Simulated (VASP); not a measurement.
# H2CO with PBEsol: from relaxation to properties, part 6 of 9

Wanted: the relaxed cell of H2CO and its properties. The start is a computed cell from the Materials Project.

VASP 6.6.1; PBEsol; plane waves and PAW (H, C, O).

So far, gap on the k-mesh (eV): step 2 (relaxing cell and atoms (PBEsol)) 6.08; step 6 (density of states (PBEsol)) 6.09; step 7 (volume scan with PBEsol, volume scale 0.94) 6.23.

**8. Volume scan with PBEsol, volume scale 0.96**

INCAR

```
SYSTEM = H2CO
PREC = Accurate
ENCUT = 520
EDIFF = 1E-06
NELM = 100
ISMEAR = 0
SIGMA = 0.05
LREAL = Auto
ALGO = Fast
GGA = PS
NBANDS = 60
LORBIT = 11
LWAVE = .FALSE.
LCHARG = .FALSE.
KPAR = 8
ISIF = 2
```

POSCAR

```
H2CO
1.0
    4.6042033500      2.6582380436      2.6658932781
   -4.6042033500      2.6582380436      2.6658932781
    0.0000000000     -5.3164760872      2.6658932781
H C O
12 6 6
Direct
    0.7381962262      0.4466305313      0.2368557559
    0.4466305313      0.2368557559      0.7381962262
    0.2368557559      0.7381962262      0.4466305313
    0.2381962262      0.7368557559      0.9466305313
    0.7368557559      0.9466305313      0.2381962262
    0.9466305313      0.2381962262      0.7368557559
    0.8114526817      0.6468711403      0.5275113833
    0.6468711403      0.5275113833      0.8114526817
    0.1468711403      0.3114526817      0.0275113833
    0.3114526817      0.0275113833      0.1468711403
    0.0275113833      0.1468711403      0.3114526817
    0.5275113833      0.8114526817      0.6468711403
    0.0091184385      0.1741950921      0.8904130547
    0.5091184385      0.3904130547      0.6741950921
    0.3904130547      0.6741950921      0.5091184385
    0.1741950921      0.8904130547      0.0091184385
    0.8904130547      0.0091184385      0.1741950921
    0.6741950921      0.5091184385      0.3904130547
    0.4822027244      0.6023781153      0.3151758562
    0.6023781153      0.3151758562      0.4822027244
    0.3151758562      0.4822027244      0.6023781153
    0.9822027244      0.8151758562      0.1023781153
    0.8151758562      0.1023781153      0.9822027244
    0.1023781153      0.9822027244      0.8151758562
```

KPOINTS

```
Automatic mesh
0
Gamma
4 4 4
0 0 0
```

Potentials, in the order of the species: H, C and O (PBE family, release 64).

The run is started by

```
mpirun -np 8 vasp_std
```

The log of the run:

```text
[... set-up lines as in an earlier step ...]
 entering main loop
       N       E                     dE             d eps       ncg     rms          rms(c)
DAV:   1     0.337401790193E+03    0.33740E+03   -0.35386E+04  1560   0.109E+03
DAV:   2    -0.117878507125E+03   -0.45528E+03   -0.43623E+03  1988   0.257E+02
DAV:   3    -0.147810435420E+03   -0.29932E+02   -0.29703E+02  1960   0.658E+01
DAV:   4    -0.148198676911E+03   -0.38824E+00   -0.38735E+00  2080   0.820E+00
DAV:   5    -0.148203936784E+03   -0.52599E-02   -0.52561E-02  1960   0.914E-01    0.194E+01
RMM:   6    -0.141643194676E+03    0.65607E+01   -0.77454E+00  1702   0.967E+00    0.100E+01
RMM:   7    -0.140296418160E+03    0.13468E+01   -0.33954E+00  1808   0.630E+00    0.364E+00
RMM:   8    -0.140244566724E+03    0.51851E-01   -0.23530E-01  2032   0.196E+00    0.960E-01
RMM:   9    -0.140250297282E+03   -0.57306E-02   -0.40687E-02  1990   0.787E-01    0.255E-01
RMM:  10    -0.140252740245E+03   -0.24430E-02   -0.78930E-03  1885   0.352E-01    0.114E-01
RMM:  11    -0.140252555710E+03    0.18454E-03   -0.14007E-03  2061   0.142E-01    0.469E-02
RMM:  12    -0.140252644632E+03   -0.88923E-04   -0.75044E-04  2104   0.962E-02    0.374E-02
RMM:  13    -0.140252628936E+03    0.15697E-04   -0.13970E-04  1975   0.442E-02    0.837E-03
RMM:  14    -0.140252631706E+03   -0.27703E-05   -0.24995E-05  2110   0.178E-02    0.792E-03
RMM:  15    -0.140252631266E+03    0.44000E-06   -0.76632E-06  1979   0.918E-03
   1 F= -.14025263E+03 E0= -.14025263E+03  d E =-.126382E-16
```

Wall time 43 s (8 MPI ranks of Intel Xeon Platinum 8259CL at 2.50GHz (Skylake/Cascade Lake), shared host); peak memory 3 GiB.

OUTCAR, selected parts (step 8):

```text
   ENCUT  =  520.0 eV  38.22 Ry    6.18 a.u.  11.06 11.06 11.06*2*pi/ulx,y,z

   NELECT =      72.0000    total number of electrons

 E-fermi :  -0.2309

 k-point     1 :       0.0000    0.0000    0.0000
  band No.  band energies     occupation
    ...
     32      -1.7583      2.00000
     33      -1.7583      2.00000
     34      -1.4094      2.00000
     35      -1.4094      2.00000
     36      -0.5182      2.00000
     37       5.9177      0.00000
     38       6.3229      0.00000
     39       6.3229      0.00000
     40       6.6999      0.00000
     41       6.6999      0.00000
    ...

  Total        7.5070086      7.5070086      5.1753715      0.0000000     -0.0000000      0.0000000
  in kB       61.4377245     61.4377245     42.3554923      0.0000000     -0.0000000      0.0000000
  external PRESSURE =      55.0769804 kB  Pullay stress =       0.0000000 kB

 POSITION                                       TOTAL-FORCE (eV/Angst)
 -----------------------------------------------------------------------------------
      1.34243      1.89031      3.79005         0.286388      0.399444     -0.142839
      0.96585     -2.10773      3.79005         0.202735     -0.447741     -0.142839
     -2.30827      0.21742      3.79005        -0.489123      0.048297     -0.142839
     -2.29593     -2.44082      5.12300         0.489123      0.048297     -0.142839
     -0.96585      3.20874      5.12300        -0.202735     -0.447741     -0.142839
      3.26178     -0.76792      5.12300        -0.286388      0.399444     -0.142839
      0.75777      1.07207      5.29402         0.025016      0.026291      0.493749
      0.54956     -1.19228      5.29402         0.010260     -0.034810      0.493749
     -0.75777      1.07207      1.29518        -0.025016      0.026291      0.493749
      1.30732      0.12021      1.29518         0.035276      0.008519      0.493749
     -0.54956     -1.19228      1.29518        -0.010260     -0.034810      0.493749
     -1.30732      0.12021      5.29402        -0.035276      0.008519      0.493749
     -0.76005     -4.24657      2.86244        -0.162898      0.216972      0.031014
      0.54654     -1.19317      4.19539         0.106454     -0.249560      0.031014
     -1.30659      0.12327      4.19539        -0.269352      0.032588      0.031014
     -3.29761      2.78150      2.86244         0.269352      0.032588      0.031014
      4.05766      1.46506      2.86244        -0.106454     -0.249560      0.031014
      0.76005      1.06991      4.19539         0.162898      0.216972      0.031014
     -0.55331      1.20745      3.73160        -0.275176      0.587086     -0.381923
      1.32234     -0.12454      3.73160         0.646020     -0.055234     -0.381923
     -0.76903     -1.08291      3.73160        -0.370844     -0.531853     -0.381923
      0.76903      4.23357      5.06455         0.370844     -0.531853     -0.381923
      3.28187     -2.78278      5.06455        -0.646020     -0.055234     -0.381923
     -4.05089     -1.45079      5.06455         0.275176      0.587086     -0.381923
 -----------------------------------------------------------------------------------
    total drift:                                0.000000     -0.000000      0.003178

  FREE ENERGIE OF THE ION-ELECTRON SYSTEM (eV)
  ---------------------------------------------------
  free  energy   TOTEN  =      -140.2526312659 eV

  energy  without entropy=     -140.2526312659  energy(sigma->0) =     -140.25263127

[... 4 parts as in an earlier step ...]

[... 12 further parts left out ...]
```

This step gave:

```
free energy (TOTEN)            : -140.2526 eV
Fermi energy                   : -0.2309 eV
pressure                       : 5.508 GPa
valence top at k               : 0, 0, 0
gap on the k-mesh              : 6.181 eV
least direct gap on the k-mesh : 6.203 eV
```

Force by atom:

| atom | x (eV/Å) | y (eV/Å) | z (eV/Å) | size |
| --- | --- | --- | --- | --- |
| H1 | 0.286 | 0.399 | -0.143 | 0.512 |
| H2 | 0.203 | -0.448 | -0.143 | 0.512 |
| H3 | -0.489 | 0.048 | -0.143 | 0.512 |
| H4 | 0.489 | 0.048 | -0.143 | 0.512 |
| H5 | -0.203 | -0.448 | -0.143 | 0.512 |
| H6 | -0.286 | 0.399 | -0.143 | 0.512 |
| H7 | 0.025 | 0.026 | 0.494 | 0.495 |
| H8 | 0.010 | -0.035 | 0.494 | 0.495 |
| H9 | -0.025 | 0.026 | 0.494 | 0.495 |
| H10 | 0.035 | 0.009 | 0.494 | 0.495 |
| H11 | -0.010 | -0.035 | 0.494 | 0.495 |
| H12 | -0.035 | 0.009 | 0.494 | 0.495 |
| C13 | -0.163 | 0.217 | 0.031 | 0.273 |
| C14 | 0.106 | -0.250 | 0.031 | 0.273 |
| C15 | -0.269 | 0.033 | 0.031 | 0.273 |
| C16 | 0.269 | 0.033 | 0.031 | 0.273 |
| C17 | -0.106 | -0.250 | 0.031 | 0.273 |
| C18 | 0.163 | 0.217 | 0.031 | 0.273 |
| O19 | -0.275 | 0.587 | -0.382 | 0.753 |
| O20 | 0.646 | -0.055 | -0.382 | 0.753 |
| O21 | -0.371 | -0.532 | -0.382 | 0.753 |
| O22 | 0.371 | -0.532 | -0.382 | 0.753 |
| O23 | -0.646 | -0.055 | -0.382 | 0.753 |
| O24 | 0.275 | 0.587 | -0.382 | 0.753 |

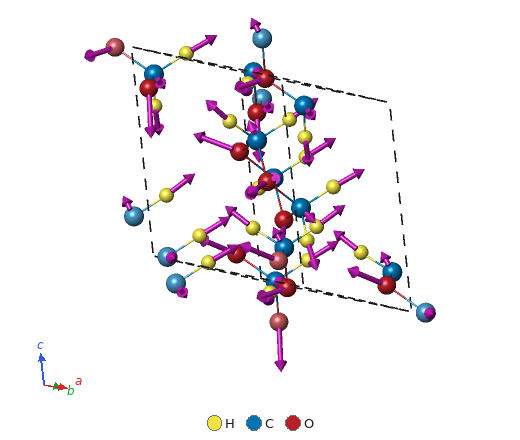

Force as arrows, the longest 0.753 eV/Å. Some periodic images of atoms are drawn too.

The pressure falls from 8.69 to 5.51 GPa.

**9. Volume scan with PBEsol, volume scale 0.98**

INCAR is that of step 8.

POSCAR, as its differences from that of step 8:

```diff
@@ -2,5 +2,5 @@
 1.0
-    4.6042033500      2.6582380436      2.6658932781
-   -4.6042033500      2.6582380436      2.6658932781
-    0.0000000000     -5.3164760872      2.6658932781
+    4.6359574800      2.6765712991      2.6842793300
+   -4.6359574800      2.6765712991      2.6842793300
+    0.0000000000     -5.3531425982      2.6842793300
 H C O
```

KPOINTS is that of step 8.

The run is started by

```
mpirun -np 8 vasp_std
```

The log of the run:

```text
[... set-up lines as in an earlier step ...]
 entering main loop
       N       E                     dE             d eps       ncg     rms          rms(c)
DAV:   1     0.336621792273E+03    0.33662E+03   -0.35593E+04  1560   0.109E+03
DAV:   2    -0.117213970698E+03   -0.45384E+03   -0.43599E+03  1976   0.254E+02
DAV:   3    -0.147650603450E+03   -0.30437E+02   -0.30198E+02  1952   0.662E+01
DAV:   4    -0.148057456133E+03   -0.40685E+00   -0.40569E+00  2088   0.833E+00
[...]
RMM:  13    -0.140363384945E+03    0.17520E-04   -0.13391E-04  2000   0.428E-02    0.780E-03
RMM:  14    -0.140363388606E+03   -0.36611E-05   -0.27782E-05  2121   0.184E-02    0.852E-03
RMM:  15    -0.140363387991E+03    0.61457E-06   -0.87195E-06  2004   0.961E-03
   1 F= -.14036339E+03 E0= -.14036339E+03  d E =-.738830E-14
```

Run time: 45 s. Hardware: 8 MPI ranks; peak memory 3.1 GiB; 5.8 min of CPU time.

Parts of OUTCAR (step 9):

```text
  Total        3.6394984      3.6394984      2.5176999      0.0000000      0.0000000     -0.0000000
  in kB       29.1779585     29.1779585     20.1844691      0.0000000      0.0000000     -0.0000000
  external PRESSURE =      26.1801287 kB  Pullay stress =       0.0000000 kB

 POSITION                                       TOTAL-FORCE (eV/Angst)
 -----------------------------------------------------------------------------------
      1.35169      1.90335      3.81619         0.141475      0.192898     -0.068103
      0.97251     -2.12227      3.81619         0.096317     -0.218970     -0.068103
     -2.32419      0.21892      3.81619        -0.237792      0.026072     -0.068103
     -2.31176     -2.45765      5.15833         0.237792      0.026072     -0.068103
     -0.97251      3.23087      5.15833        -0.096317     -0.218970     -0.068103
      3.28427     -0.77322      5.15833        -0.141475      0.192898     -0.068103
      0.76299      1.07946      5.33054         0.014148      0.010996      0.241026
      0.55335     -1.20050      5.33054         0.002449     -0.017750      0.241026
     -0.76299      1.07946      1.30412        -0.014148      0.010996      0.241026
      1.31634      0.12104      1.30412         0.016597      0.006754      0.241026
     -0.55335     -1.20050      1.30412        -0.002449     -0.017750      0.241026
     -1.31634      0.12104      5.33054        -0.016597      0.006754      0.241026
     -0.76529     -4.27586      2.88218        -0.079710      0.101418      0.009747
      0.55031     -1.20140      4.22432         0.047976     -0.119740      0.009747
[...]
-----------------------------------------------------------------------------------
    total drift:                               -0.000000      0.000000     -0.004502

  FREE ENERGIE OF THE ION-ELECTRON SYSTEM (eV)
  ---------------------------------------------------
  free  energy   TOTEN  =      -140.3633879914 eV

  energy  without entropy=     -140.3633879914  energy(sigma->0) =     -140.36338799

[... 1 part as in an earlier step ...]

[... 2 further parts left out ...]
[key lines of the parts left out:]
E-fermi :  -0.3908
```

The pressure falls from 5.51 to 2.62 GPa.

The run ends at a pressure of 2.62 GPa, with forces up to 0.36 eV/Å.

**10. Volume scan with PBEsol, volume scale 1**

INCAR is that of step 9.

POSCAR, as its differences from that of step 9:

```diff
@@ -2,5 +2,5 @@
 1.0
-    4.6359574800      2.6765712991      2.6842793300
-   -4.6359574800      2.6765712991      2.6842793300
-    0.0000000000     -5.3531425982      2.6842793300
+    4.6672824672      2.6946567889      2.7024169027
+   -4.6672824672      2.6946567889      2.7024169027
+    0.0000000000     -5.3893135778      2.7024169027
 H C O
```

KPOINTS is that of step 9.

The run is started by

```
mpirun -np 8 vasp_std
```

The log of the run:

```text
[... set-up lines as in an earlier step ...]
 entering main loop
       N       E                     dE             d eps       ncg     rms          rms(c)
[... 5 cycles as in an earlier step ...]
RMM:   6    -0.141710504697E+03    0.61583E+01   -0.74627E+00  1696   0.942E+00    0.973E+00
RMM:   7    -0.140446815835E+03    0.12637E+01   -0.30634E+00  1814   0.592E+00    0.357E+00
RMM:   8    -0.140394701354E+03    0.52114E-01   -0.21661E-01  2052   0.187E+00    0.965E-01
RMM:   9    -0.140401221010E+03   -0.65197E-02   -0.36918E-02  1952   0.744E-01    0.243E-01
[...]
RMM:  13    -0.140403841984E+03    0.16374E-04   -0.12463E-04  2027   0.410E-02    0.736E-03
RMM:  14    -0.140403846330E+03   -0.43464E-05   -0.30439E-05  2128   0.185E-02    0.884E-03
RMM:  15    -0.140403845636E+03    0.69402E-06   -0.91318E-06  2005   0.985E-03
   1 F= -.14040385E+03 E0= -.14040385E+03  d E =-.149084E-12
```

Elapsed: 45 s, on 8 MPI ranks; peak memory 3 GiB.

Parts of OUTCAR (step 10):

```text
  Total        0.0042325      0.0042325      0.0065177      0.0000000      0.0000000      0.0000000
  in kB        0.0332535      0.0332535      0.0512076      0.0000000      0.0000000      0.0000000
  external PRESSURE =       0.0392382 kB  Pullay stress =       0.0000000 kB

 POSITION                                       TOTAL-FORCE (eV/Angst)
 -----------------------------------------------------------------------------------
      1.36082      1.91621      3.84198         0.004226     -0.002612      0.002351
      0.97908     -2.13661      3.84198        -0.004375     -0.002354      0.002351
     -2.33990      0.22040      3.84198         0.000149      0.004966      0.002351
     -2.32738     -2.47426      5.19319        -0.000149      0.004966      0.002351
     -0.97908      3.25270      5.19319         0.004375     -0.002354      0.002351
      3.30646     -0.77845      5.19319        -0.004226     -0.002612      0.002351
      0.76815      1.08676      5.36655         0.004014     -0.003419      0.000940
      0.55709     -1.20862      5.36655        -0.004968     -0.001766      0.000940
     -0.76815      1.08676      1.31293        -0.004014     -0.003419      0.000940
      1.32523      0.12186      1.31293        -0.000954      0.005186      0.000940
     -0.55709     -1.20862      1.31293         0.004968     -0.001766      0.000940
     -1.32523      0.12186      5.36655         0.000954      0.005186      0.000940
     -0.77046     -4.30475      2.90166        -0.005964      0.001826     -0.001402
      0.55403     -1.20952      4.25287        -0.001400     -0.006078     -0.001402
[...]
-----------------------------------------------------------------------------------
    total drift:                               -0.000000      0.000001     -0.000375

  FREE ENERGIE OF THE ION-ELECTRON SYSTEM (eV)
  ---------------------------------------------------
  free  energy   TOTEN  =      -140.4038456363 eV

  energy  without entropy=     -140.4038456363  energy(sigma->0) =     -140.40384564

[... 2 parts as in an earlier step ...]

[... 1 further part left out ...]
[key lines of the parts left out:]
E-fermi :  -0.5311
```

The pressure falls from 2.62 to 0.00 GPa.

The run ends at a pressure of 0.00 GPa, with forces up to 0.0082 eV/Å.

**11. Volume scan with PBEsol, volume scale 1.02**

INCAR is that of step 10.

POSCAR, as its differences from that of step 10:

```diff
@@ -2,5 +2,5 @@
 1.0
-    4.6672824672      2.6946567889      2.7024169027
-   -4.6672824672      2.6946567889      2.7024169027
-    0.0000000000     -5.3893135778      2.7024169027
+    4.6981925234      2.7125027182      2.7203142250
+   -4.6981925234      2.7125027182      2.7203142250
+    0.0000000000     -5.4250054364      2.7203142250
 H C O
```

KPOINTS is that of step 10.

The run is started by

```
mpirun -np 8 vasp_std
```

The log of the run:

```text
[... set-up lines as in an earlier step ...]
 entering main loop
       N       E                     dE             d eps       ncg     rms          rms(c)
DAV:   1     0.330179984629E+03    0.33018E+03   -0.34931E+04  1560   0.108E+03
DAV:   2    -0.116467465267E+03   -0.44665E+03   -0.42807E+03  1996   0.249E+02
DAV:   3    -0.147203345550E+03   -0.30736E+02   -0.30486E+02  1952   0.661E+01
DAV:   4    -0.147620145757E+03   -0.41680E+00   -0.41567E+00  2064   0.835E+00
[...]
RMM:  13    -0.140380419869E+03    0.14250E-04   -0.11351E-04  2032   0.390E-02    0.715E-03
RMM:  14    -0.140380424190E+03   -0.43206E-05   -0.28587E-05  2120   0.179E-02    0.870E-03
RMM:  15    -0.140380423556E+03    0.63390E-06   -0.88625E-06  1983   0.965E-03
   1 F= -.14038042E+03 E0= -.14038042E+03  d E =-.326712E-19
```

The job ended after 45 s (8 MPI ranks; peak memory 3.1 GiB).

Parts of OUTCAR (step 11):

```text
  Total       -3.4421923     -3.4421923     -2.3979706      0.0000000     -0.0000000     -0.0000000
  in kB      -26.5139478    -26.5139478    -18.4706898      0.0000000     -0.0000000     -0.0000000
  external PRESSURE =     -23.8328618 kB  Pullay stress =       0.0000000 kB

 POSITION                                       TOTAL-FORCE (eV/Angst)
 -----------------------------------------------------------------------------------
      1.36983      1.92890      3.86742        -0.125855     -0.187885      0.068672
      0.98556     -2.15076      3.86742        -0.099786      0.202936      0.068672
     -2.35539      0.22186      3.86742         0.225640     -0.015051      0.068672
     -2.34280     -2.49064      5.22758        -0.225640     -0.015051      0.068672
     -0.98556      3.27425      5.22758         0.099786      0.202936      0.068672
      3.32836     -0.78360      5.22758         0.125855     -0.187885      0.068672
      0.77324      1.09396      5.40210        -0.005508     -0.016986     -0.227528
      0.56078     -1.21662      5.40210        -0.011957      0.013263     -0.227528
     -0.77324      1.09396      1.32162         0.005508     -0.016986     -0.227528
      1.33401      0.12266      1.32162        -0.017465      0.003723     -0.227528
     -0.56078     -1.21662      1.32162         0.011957      0.013263     -0.227528
     -1.33401      0.12266      5.40210         0.017465      0.003723     -0.227528
     -0.77556     -4.33326      2.92087         0.056620     -0.089011     -0.009323
      0.55770     -1.21753      4.28103        -0.048776      0.093539     -0.009323
[...]
-----------------------------------------------------------------------------------
    total drift:                                0.000000      0.000001      0.019502

  FREE ENERGIE OF THE ION-ELECTRON SYSTEM (eV)
  ---------------------------------------------------
  free  energy   TOTEN  =      -140.3804235561 eV

  energy  without entropy=     -140.3804235561  energy(sigma->0) =     -140.38042356

[... 1 part as in an earlier step ...]

[... 2 further parts left out ...]
[key lines of the parts left out:]
E-fermi :  -0.5826
```

The pressure falls from 0.00 to -2.38 GPa.

The run ends at a pressure of -2.38 GPa, with forces up to 0.33 eV/Å.

[end of part 6 of 9]

[Lines on the potential files, build, host, timing and source positions are cut from VASP's logs without a mark.]

[Logs are printed without paths, hosts, clocks, repeated set-up lines and the standing remarks that a program may print on its own settings, such as how far it seeks lower states.]

[Hosts, paths, dates, database ids (printed as entryN), source tags and the programs' standing remarks are cut or masked in the printed files.]

[A measured line is paired with the nearest computed mode of its activity, which favours agreement.]

[In band tables of VASP the shares of atoms and orbitals are scaled to a sum of 1 inside the atoms' spheres.]
